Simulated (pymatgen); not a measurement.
# Which cubic lattice, and how large?

A cubic substance gives the powder pattern below with Cu Kα radiation (1.5418 Å). The first seven lines stand at 2θ = 30.89°, 36.40°, 44.26°, 48.47°, 54.95°, 58.59° and 64.38°. What is the lattice, and how long is the edge of its cell?

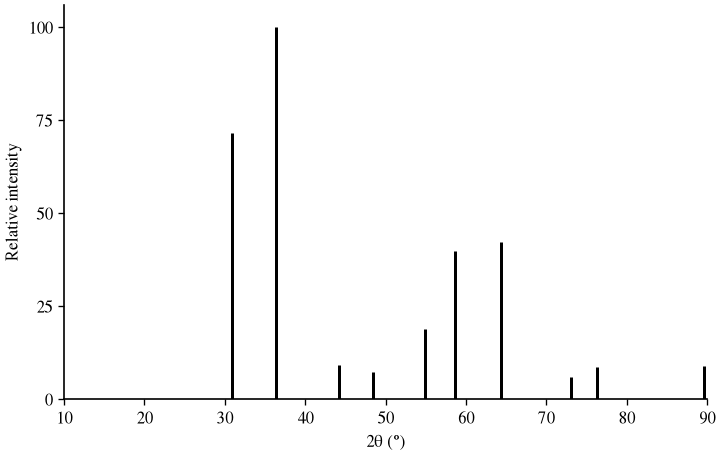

## Working

For a cubic cell sin² θ = λ²(h² + k² + l²)/(4a²), so the values of sin² θ stand to each other as sums of three squares. Divided by the first they become whole only when multiplied by 8:

| 2θ (°) | sin² θ | ratio to the first | × 8 | hkl | a (Å) |
| --- | --- | --- | --- | --- | --- |
| 30.89 | 0.07092 | 1.000 | 8 | 220 | 8.188 |
| 36.40 | 0.09755 | 1.375 | 11 | 311 | 8.186 |
| 44.26 | 0.14191 | 2.001 | 16 | 400 | 8.186 |
| 48.47 | 0.16849 | 2.376 | 19 | 331 | 8.186 |
| 54.95 | 0.21285 | 3.001 | 24 | 422 | 8.186 |
| 58.59 | 0.23942 | 3.376 | 27 | 511 | 8.187 |
| 64.38 | 0.28380 | 4.002 | 32 | 440 | 8.186 |

The sums 8, 11, 16, 19, 24, 27, 32 belong to indices that are all even or all odd ((220), (311), (400), (331), (422), (511), (440)), which marks a face-centred lattice. Each line then gives a = λ√(h² + k² + l²)/(2 sin θ); the mean is 8.186 Å. The pattern is a simulation for MnAl₂O₄, whose cell in it measures 8.187 Å. Lines under 2 % of the strongest are left out.

Run time: 1.4 s on 1 thread of Arm Neoverse V2, shared host (pymatgen, X-ray powder pattern, MnAl2O4).
